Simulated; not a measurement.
# MnF₂: electron bands by spin

MnF₂ (space group P4₂/mnm, No. 136), a = 4.874 Å and c = 3.311 Å. Calculated with the r²SCAN+U functional (a plane-wave cutoff of 500 eV and 6 × 6 × 8 k-points). The cell of 6 atoms carries a moment of 10.00 μB. Zero is the Fermi level, the same for both spins.

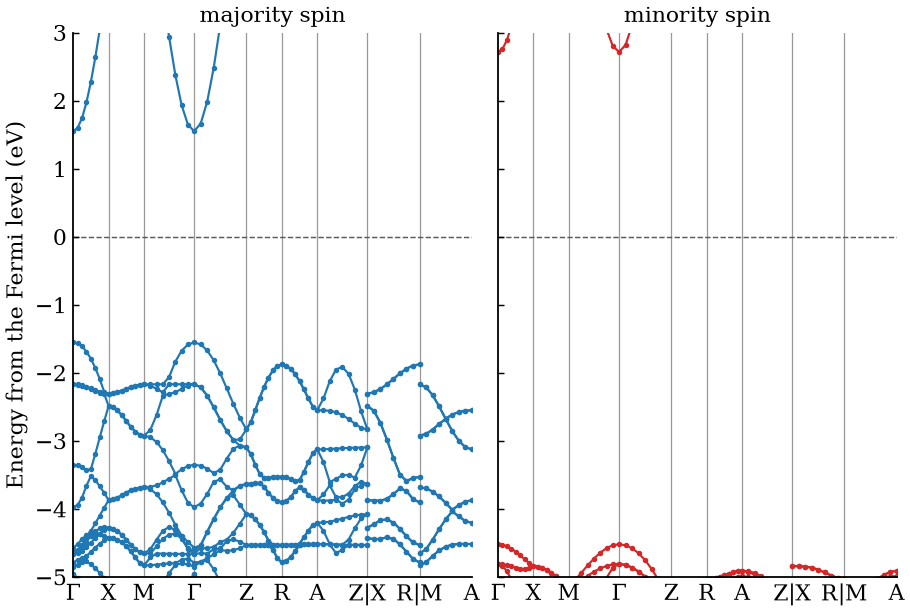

The majority spin has a gap of 3.10 eV at the Fermi level on these lines, from −1.55 to 1.55 eV. The minority spin has a gap of 7.23 eV at the Fermi level on these lines, from −4.52 to 2.72 eV. The bands are those of this one magnetic state; whether another order of the moments lies lower isn't tested here.

Measured cost of the runs behind these results (r2SCAN+U, spin-polarised, MnF2, 6 atoms, k-mesh 6×6×8, cutoff 500 eV), all on 4 threads of Arm Neoverse V2, shared host:

| run | dense mesh | wall time |
| --- | --- | --- |
| SCF | – | 18 s |
| SCF, dense-mesh levels and bands, from a saved state | 10×10×14 | 42 s |
